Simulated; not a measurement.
# SrO: geometry relaxation (part 1 of 2)

The run: geometry relaxation of SrO (2 atoms in the cell). Method and program: DFT LDA, scalar-relativistic, plane waves, PAW, no spin polarisation.

The structure derives from an entry of the Crystallography Open Database. It belongs to a series of runs on one base structure; here: relaxed at 12 GPa.

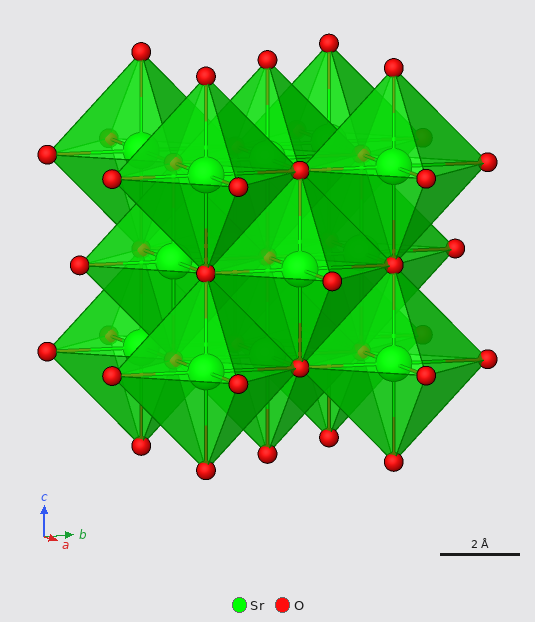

Fig. 1: The structure as given in the input (polyhedral view of the cell 4 times as large as that of the calculation, set on its symmetry axes, seen slightly off an axis; polyhedra are completed across the faces of the cell). An atom can appear more than once, as a periodic image.

## The input
```yaml
crystal:
  lattice:
    - [0.0, 2.5321149604, 2.5321149604]
    - [2.5321149604, 0.0, 2.5321149604]
    - [2.5321149604, 2.5321149604, 0.0]
  atoms:
    - { symbol: Sr, position: [0.0, 0.0, 0.0] }
    - { symbol: O, position: [0.5, 0.5, 0.5] }
basis:
  ecutwfc: 420
kpoints:
  mp_grid: { grid: [8, 8, 8] }
hamiltonian:
  xc: lda
scf:
  occupations: { method: fixed }
output:
  forces: true
  stress: true
  eigenvalues: true
  write_density: true
  write_potential: true
  elf: true
  volumetric_format: npy
relax:
  adjacent_minimum: "off"
  f_tol: 0.001
  max_steps: 60
  cell: { stress_tol: 0.02, p_target: 12.0 }
```

Hardware: 1 thread of Arm Neoverse N1, 54 GiB of memory available, shared host.

Launch command:
```bash
dft run input.yaml --threads 1 --pin off --max-ram 1228MiB --backend cpu --events-out ev --progress --plain --runs-dir out
```

## What the program printed
```
Engine: dft, aarch64-unknown-linux-gnu
Pseudopotentials: kind: paw
Pseudopotential: Sr, paw, valence charge 10, recommended cutoff 420 eV (normal), Sr.paw
Pseudopotential: O, paw, valence charge 6, recommended cutoff 420 eV (normal), O.paw
Functional definition: SPW92
  exchange = slater_x
  correlation = pw_c
Crystal: 2 atoms, lattice volume = 32.470 Å³
Basis set: ecut = 420 eV, 609 PW (Γ)
Bands: 12, of which v1, the nominal top of the filled ones, is band 8 counted from 1 (7 counted from 0)
Symmetry: 48 space group operations
Space group: Fm-3m (ITA 225), of the structure as read, at distance tolerance 3.2e-5 Å
k-points: 29 of 512
Non-local potential: Sr, projectors of the file, l = 0: 3, l = 1: 2, l = 2: 2
Non-local potential: O, projectors of the file, l = 0: 2, l = 1: 2, l = 2: 1
PAW form: soft (Blöchl's): semilocal exchange-correlation on the pseudo side does not see the compensation charge
PAW frozen core: Sr, regenerated for the run's functional, and the local potential with it (the file was generated under x = pbe(κ = 0.804, μ = 0.2195149727645171), c = pbe(β = 0.06672455060314922))
PAW frozen core: O, regenerated for the run's functional, and the local potential with it (the file was generated under x = pbe(κ = 0.804, μ = 0.2195149727645171), c = pbe(β = 0.06672455060314922))
PAW one-centre angular grid: Sr, 110 points (default); XC on 64 Gauss nodes
PAW one-centre angular grid: O, 110 points (default); XC on 64 Gauss nodes
Initial density: superposition of atomic densities (neutral atoms: chi_scale 0, normalization atom), corrected by the library's trained network
Initial wavefunctions: pseudopotential atomic-orbital guess
Functional: x = slater, c = lda
SCF iter   1: F=—  HF=-4002.848995 eV  |F-HF|=—  |Δ(HF+E_count)|=         —  Δρ=1.65e-2  dr2=8.94e-2  ethr=1.77e-3  ⟨swp⟩=5.9  Hψ=2278  notcnv=0  defer=51
preconditioner: auto → none  [insulator: Δε(μ)=2.842 eV  Ē_g=16.090 eV  n_scr=8 (ndim 8)  ℏωp=24.4 eV  f_vac=0.000  ε∞_Penn≈3.3]
SCF iter   2: F=—  HF=-4002.848058 eV  |F-HF|=—  |Δ(HF+E_count)|=   9.38e-4  Δρ=1.73e-2  dr2=8.09e-2  ethr=5.59e-4  ⟨swp⟩=2.1  Hψ=774  notcnv=0  defer=55
SCF iter   3: F=—  HF=-4002.829144 eV  |F-HF|=—  |Δ(HF+E_count)|=   1.89e-2  Δρ=2.16e-3  dr2=6.43e-4  ethr=5.06e-4  ⟨swp⟩=2.0  Hψ=487  notcnv=0  defer=48
SCF iter   4: F=—  HF=-4002.828935 eV  |F-HF|=—  |Δ(HF+E_count)|=   2.09e-4  Δρ=3.06e-4  dr2=1.25e-5  ethr=4.02e-6  ⟨swp⟩=2.2  Hψ=548  notcnv=0  defer=56
SCF iter   5: F=—  HF=-4002.828934 eV  |F-HF|=—  |Δ(HF+E_count)|=   9.04e-7  Δρ=9.58e-5  dr2=1.50e-6  ethr=7.80e-8  ⟨swp⟩=2.6  Hψ=576  notcnv=0  defer=21
SCF iter   6: F=-4002.828933 eV  HF=-4002.828934 eV  |F-HF|=5.27e-8  |Δ(HF+E_count)|=   5.36e-7  Δρ=2.27e-5  dr2=8.22e-8  ethr=6.25e-10  ⟨swp⟩=10.9  Hψ=3082  notcnv=0
SCF 1 converged in 6 iterations: F = -4002.828933 eV  dr2 = 8.22e-8
  greatest PAW one-centre occupation: 0.987 electrons in one spin orbital (limit 2), on the Sr atom at site 0 (counted from 0), in its partial waves of l = 0
relax step   1: F+E_penalty+E_count = -4002.82893348 eV  Δ(F+E_penalty+E_count) = +0.000e0 eV  max|allowed force component| = 1.660e-29 eV/Å  Δτ_max = 0.0000 Å  P = -0.001 GPa  Ω = 32.470 Å³  (6 SCF iters, dr2 threshold 1.00e-7 eV, accepted)
Crystal: 2 atoms, lattice volume = 27.949 Å³
Basis set: ecut = 420 eV, 537 PW (Γ)
Initial density: handed on by an earlier stage of this run
Initial wavefunctions: those handed on with the density
iter 1 solved again at ethr=1.41e-4 eV; its pass at ethr=3.10e-3 eV (dr2=2.26e-2 eV) is discarded
SCF iter   1: F=—  HF=-4002.571427 eV  |F-HF|=—  |Δ(HF+E_count)|=         —  Δρ=1.04e-2  dr2=2.22e-2  ethr=1.41e-4  ⟨swp⟩=1.6  Hψ=2429  notcnv=0  defer=46
preconditioner: auto → none  [insulator: Δε(μ)=2.908 eV  Ē_g=16.907 eV  n_scr=8 (ndim 8)  ℏωp=26.3 eV  f_vac=0.000  ε∞_Penn≈3.4]
SCF iter   2: F=—  HF=-4002.569916 eV  |F-HF|=—  |Δ(HF+E_count)|=   1.51e-3  Δρ=7.40e-3  dr2=1.39e-2  ethr=1.39e-4  ⟨swp⟩=2.0  Hψ=610  notcnv=0  defer=52
SCF iter   3: F=—  HF=-4002.566754 eV  |F-HF|=—  |Δ(HF+E_count)|=   3.16e-3  Δρ=2.00e-3  dr2=7.19e-4  ethr=8.67e-5  ⟨swp⟩=2.0  Hψ=490  notcnv=0  defer=49
SCF iter   4: F=—  HF=-4002.566776 eV  |F-HF|=—  |Δ(HF+E_count)|=   2.20e-5  Δρ=3.51e-4  dr2=2.22e-5  ethr=4.49e-6  ⟨swp⟩=2.2  Hψ=501  notcnv=0  defer=55
SCF iter   5: F=—  HF=-4002.566786 eV  |F-HF|=—  |Δ(HF+E_count)|=   1.06e-5  Δρ=3.45e-5  dr2=1.77e-7  ethr=1.25e-9  ⟨swp⟩=11.6  Hψ=3337  notcnv=0
SCF iter   6: F=-4002.566786 eV  HF=-4002.566786 eV  |F-HF|=1.20e-9  |Δ(HF+E_count)|=   7.77e-8  Δρ=4.14e-6  dr2=3.90e-9  ethr=1.11e-9  ⟨swp⟩=7.1  Hψ=2304  notcnv=0
SCF 2 converged in 6 iterations: F = -4002.566786 eV  dr2 = 3.90e-9
relax step   2: F+E_penalty+E_count = -4002.56678639 eV  Δ(F+E_penalty+E_count) = +2.621e-1 eV  max|allowed force component| = 5.522e-30 eV/Å  Δτ_max = 0.0000 Å  P = +22.493 GPa  Ω = 27.949 Å³  energy of the carried Pulay correction = +1.614e-2 eV  (6 SCF iters, dr2 threshold 2.00e-7 eV, accepted)
Crystal: 2 atoms, lattice volume = 29.890 Å³
Basis set: ecut = 420 eV, 561 PW (Γ)
iter 1 solved again at ethr=4.84e-5 eV; its pass at ethr=3.10e-3 eV (dr2=7.75e-3 eV) is discarded
SCF iter   1: F=—  HF=-4002.758759 eV  |F-HF|=—  |Δ(HF+E_count)|=         —  Δρ=5.75e-3  dr2=7.80e-3  ethr=4.84e-5  ⟨swp⟩=1.6  Hψ=2305  notcnv=0  defer=48
preconditioner: auto → none  [insulator: Δε(μ)=2.925 eV  Ē_g=16.525 eV  n_scr=8 (ndim 8)  ℏωp=25.4 eV  f_vac=0.000  ε∞_Penn≈3.4]
SCF iter   2: F=—  HF=-4002.758496 eV  |F-HF|=—  |Δ(HF+E_count)|=   2.62e-4  Δρ=4.58e-3  dr2=5.71e-3  ethr=4.84e-5  ⟨swp⟩=2.0  Hψ=607  notcnv=0  defer=52
SCF iter   3: F=—  HF=-4002.757163 eV  |F-HF|=—  |Δ(HF+E_count)|=   1.33e-3  Δρ=8.91e-4  dr2=1.71e-4  ethr=3.57e-5  ⟨swp⟩=2.0  Hψ=487  notcnv=0  defer=48
SCF iter   4: F=—  HF=-4002.757175 eV  |F-HF|=—  |Δ(HF+E_count)|=   1.26e-5  Δρ=1.32e-4  dr2=3.96e-6  ethr=1.07e-6  ⟨swp⟩=2.9  Hψ=556  notcnv=0  defer=33
SCF iter   5: F=-4002.757176 eV  HF=-4002.757176 eV  |F-HF|=8.52e-8  |Δ(HF+E_count)|=   9.50e-7  Δρ=2.05e-5  dr2=1.29e-7  ethr=1.25e-9  ⟨swp⟩=11.3  Hψ=3140  notcnv=0
SCF 3 converged in 5 iterations: F = -4002.757176 eV  dr2 = 1.29e-7
relax step   3: F+E_penalty+E_count = -4002.75717612 eV  Δ(F+E_penalty+E_count) = -1.904e-1 eV  max|allowed force component| = 9.368e-30 eV/Å  Δτ_max = 0.0000 Å  P = +10.763 GPa  Ω = 29.890 Å³  energy of the carried Pulay correction = +8.921e-3 eV  (5 SCF iters, dr2 threshold 2.00e-7 eV, accepted)
Crystal: 2 atoms, lattice volume = 29.673 Å³
iter 1 solved again at ethr=5.03e-7 eV; its pass at ethr=3.10e-3 eV (dr2=8.05e-5 eV) is discarded
SCF iter   1: F=—  HF=-4002.742614 eV  |F-HF|=—  |Δ(HF+E_count)|=         —  Δρ=5.45e-4  dr2=6.78e-5  ethr=5.03e-7  ⟨swp⟩=2.2  Hψ=2154  notcnv=0  defer=43
preconditioner: auto → none  [insulator: Δε(μ)=2.977 eV  Ē_g=16.587 eV  n_scr=8 (ndim 8)  ℏωp=25.5 eV  f_vac=0.000  ε∞_Penn≈3.4]
SCF iter   2: F=—  HF=-4002.742612 eV  |F-HF|=—  |Δ(HF+E_count)|=   2.50e-6  Δρ=4.24e-4  dr2=4.89e-5  ethr=4.24e-7  ⟨swp⟩=2.0  Hψ=571  notcnv=0  defer=48
SCF iter   3: F=—  HF=-4002.742600 eV  |F-HF|=—  |Δ(HF+E_count)|=   1.13e-5  Δρ=9.30e-5  dr2=1.76e-6  ethr=3.06e-7  ⟨swp⟩=2.0  Hψ=432  notcnv=0  defer=43
SCF iter   4: F=-4002.742600 eV  HF=-4002.742600 eV  |F-HF|=5.47e-10  |Δ(HF+E_count)|=   1.07e-7  Δρ=1.33e-5  dr2=3.87e-8  ethr=1.25e-9  ⟨swp⟩=11.0  Hψ=3082  notcnv=0
SCF 4 converged in 4 iterations: F = -4002.742600 eV  dr2 = 3.87e-8
relax step   4: F+E_penalty+E_count = -4002.74260046 eV  Δ(F+E_penalty+E_count) = +1.458e-2 eV  max|allowed force component| = 6.442e-30 eV/Å  Δτ_max = 0.0000 Å  P = +11.895 GPa  Ω = 29.673 Å³  energy of the carried Pulay correction = +9.707e-3 eV  (4 SCF iters, dr2 threshold 2.00e-7 eV, accepted)
Crystal: 2 atoms, lattice volume = 29.653 Å³
iter 1 solved again at ethr=5.61e-9 eV; its pass at ethr=3.10e-3 eV (dr2=8.97e-7 eV) is discarded
SCF iter   1: F=—  HF=-4002.741206 eV  |F-HF|=—  |Δ(HF+E_count)|=         —  Δρ=5.75e-5  dr2=7.91e-7  ethr=5.61e-9  ⟨swp⟩=2.2  Hψ=2083  notcnv=0
preconditioner: auto → none  [insulator: Δε(μ)=2.970 eV  Ē_g=16.588 eV  n_scr=8 (ndim 8)  ℏωp=25.5 eV  f_vac=0.000  ε∞_Penn≈3.4]
SCF iter   2: F=—  HF=-4002.741206 eV  |F-HF|=—  |Δ(HF+E_count)|=   1.18e-8  Δρ=4.57e-5  dr2=5.33e-7  ethr=4.95e-9  ⟨swp⟩=2.0  Hψ=551  notcnv=0
SCF iter   3: F=—  HF=-4002.741206 eV  |F-HF|=—  |Δ(HF+E_count)|=   1.15e-7  Δρ=1.30e-5  dr2=3.54e-8  ethr=3.33e-9  ⟨swp⟩=2.0  Hψ=432  notcnv=0
SCF iter   4: F=-4002.741206 eV  HF=-4002.741206 eV  |F-HF|=8.73e-11  |Δ(HF+E_count)|=   7.97e-9  Δρ=1.65e-6  dr2=6.31e-10  ethr=1.73e-10  ⟨swp⟩=9.4  Hψ=2455  notcnv=0
SCF 5 converged in 4 iterations: F = -4002.741206 eV  dr2 = 6.31e-10
relax step   5: F+E_penalty+E_count = -4002.74120596 eV  Δ(F+E_penalty+E_count) = +1.395e-3 eV  max|allowed force component| = 4.848e-30 eV/Å  Δτ_max = 0.0000 Å  P = +11.999 GPa  Ω = 29.653 Å³  energy of the carried Pulay correction = +9.778e-3 eV  (4 SCF iters, dr2 threshold 2.78e-8 eV, accepted)
Initial wavefunctions: pseudopotential atomic-orbital guess (no wavefunctions were taken with the density)
iter 1 solved again at ethr=6.85e-7 eV; its pass at ethr=3.10e-3 eV (dr2=1.10e-4 eV) is discarded
SCF iter   1: F=—  HF=-4002.735050 eV  |F-HF|=—  |Δ(HF+E_count)|=         —  Δρ=5.95e-4  dr2=1.53e-5  ethr=6.85e-7  ⟨swp⟩=3.0  Hψ=3247  notcnv=0  defer=56
preconditioner: auto → none  [insulator: Δε(μ)=2.968 eV  Ē_g=16.587 eV  n_scr=8 (ndim 8)  ℏωp=25.5 eV  f_vac=0.000  ε∞_Penn≈3.4]
SCF iter   2: F=—  HF=-4002.735049 eV  |F-HF|=—  |Δ(HF+E_count)|=   1.27e-6  Δρ=2.94e-4  dr2=9.65e-6  ethr=9.55e-8  ⟨swp⟩=2.0  Hψ=551  notcnv=0  defer=56
SCF iter   3: F=—  HF=-4002.735049 eV  |F-HF|=—  |Δ(HF+E_count)|=   1.57e-7  Δρ=1.87e-4  dr2=4.06e-6  ethr=6.03e-8  ⟨swp⟩=2.0  Hψ=436  notcnv=0  defer=34
SCF iter   4: F=—  HF=-4002.735056 eV  |F-HF|=—  |Δ(HF+E_count)|=   6.83e-6  Δρ=1.49e-5  dr2=1.89e-8  ethr=2.54e-8  ⟨swp⟩=2.0  Hψ=435  notcnv=0  defer=3
SCF iter   5: F=—  HF=-4002.735051 eV  |F-HF|=—  |Δ(HF+E_count)|=   4.63e-6  Δρ=1.37e-6  dr2=2.37e-10  ethr=1.18e-10  ⟨swp⟩=2.3  Hψ=517  notcnv=0  defer=1
SCF iter   6: F=—  HF=-4002.735051 eV  |F-HF|=—  |Δ(HF+E_count)|=  7.28e-12  Δρ=2.53e-7  dr2=6.00e-12  ethr=1.48e-12  ⟨swp⟩=2.2  Hψ=572  notcnv=0  defer=1
SCF iter   7: F=-4002.735051 eV  HF=-4002.735051 eV  |F-HF|=1.36e-12  |Δ(HF+E_count)|=  1.36e-12  Δρ=2.84e-8  dr2=5.44e-14  ethr=1.00e-12  ⟨swp⟩=7.5  Hψ=1991  notcnv=0
SCF 6 converged in 7 iterations: F = -4002.735051 eV  dr2 = 5.44e-14
relax step   6: F+E_penalty+E_count = -4002.73505120 eV  Δ(F+E_penalty+E_count) = +6.155e-3 eV  max|allowed force component| = 5.555e-30 eV/Å  Δτ_max = 0.0000 Å  P = +11.625 GPa  Ω = 29.653 Å³  stress off target by 3.75e-1 GPa  SCF on the basis re-selected at this cell (its energy is not comparable with the rows above)  (7 SCF iters)
basis re-selected at this cell: Δ(F+E_penalty+E_count) = +6.155e-3 eV, ΔP = -0.375 GPa vs the last step (what re-selecting the basis moved, of the pressure what is left beyond the Pulay correction that the steps carried, after the strain that the cell walked since its last selection, with what the two solves' SCF thresholds leave and, on support functions, any second-order correction that the steps lacked; it is no measure of the basis error at this ecutwfc). This SCF's stress stands 3.75e-1 GPa from its target on what of the cell is left free (relax.cell.stress_tol is 2.00e-2 GPa) and its largest allowed force component is 5.55e-30 eV/Å (relax.f_tol is 1.00e-3 eV/Å): not within both, so this SCF does not close the relaxation
Crystal: 2 atoms, lattice volume = 29.583 Å³
iter 1 solved again at ethr=5.72e-8 eV; its pass at ethr=3.10e-3 eV (dr2=9.16e-6 eV) is discarded
SCF iter   1: F=—  HF=-4002.730115 eV  |F-HF|=—  |Δ(HF+E_count)|=         —  Δρ=1.85e-4  dr2=7.59e-6  ethr=5.72e-8  ⟨swp⟩=2.0  Hψ=2090  notcnv=0  defer=1
preconditioner: auto → none  [insulator: Δε(μ)=2.965 eV  Ē_g=16.599 eV  n_scr=8 (ndim 8)  ℏωp=25.5 eV  f_vac=0.000  ε∞_Penn≈3.4]
SCF iter   2: F=—  HF=-4002.730115 eV  |F-HF|=—  |Δ(HF+E_count)|=   3.12e-7  Δρ=1.41e-4  dr2=5.38e-6  ethr=4.74e-8  ⟨swp⟩=2.0  Hψ=551  notcnv=0  defer=1
SCF iter   3: F=—  HF=-4002.730114 eV  |F-HF|=—  |Δ(HF+E_count)|=   1.23e-6  Δρ=3.30e-5  dr2=2.08e-7  ethr=3.36e-8  ⟨swp⟩=2.0  Hψ=432  notcnv=0  defer=1
SCF iter   4: F=-4002.730114 eV  HF=-4002.730114 eV  |F-HF|=6.69e-10  |Δ(HF+E_count)|=   1.31e-8  Δρ=5.06e-6  dr2=5.10e-9  ethr=1.25e-9  ⟨swp⟩=11.1  Hψ=2705  notcnv=0
SCF 7 converged in 4 iterations: F = -4002.730114 eV  dr2 = 5.10e-9
```

Run time: the LDA cell relaxation behind this (2 atoms in its input) took 12 s (wall time) on one thread of Arm Neoverse N1. The machine was shared, and the program was a development build.
